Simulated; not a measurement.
# Structure of I₂

I₂ in the orthorhombic space group Cmce; a = 7.503 Å, b = 4.386 Å and c = 9.643 Å. This is the relaxed structure, by PBEsol.

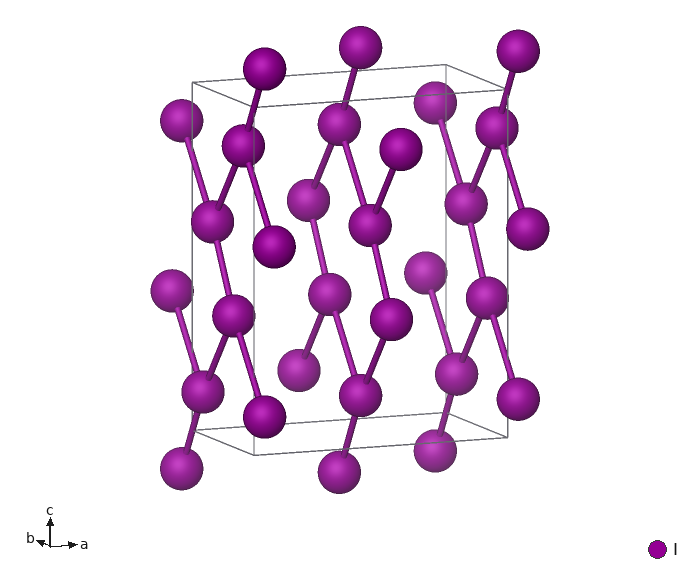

The frame is the conventional cell. Atoms beyond the cell are drawn where they complete the neighbours of those inside.

Around each I lie three I, one at 2.81 Å and two at 3.29 Å. The bonds drawn link the atoms into layers; none run from one layer to the next.

The conventional cell holds 8 formula units in 317.4 Å³, which makes a density of 5.31 g/cm³.

Measured cost: 68 s on 8 threads of Intel Xeon at 2.70GHz, shared host (cell relaxation, PBEsol, I, 4 atoms, k-mesh 10×10×4, cutoff 420 eV).
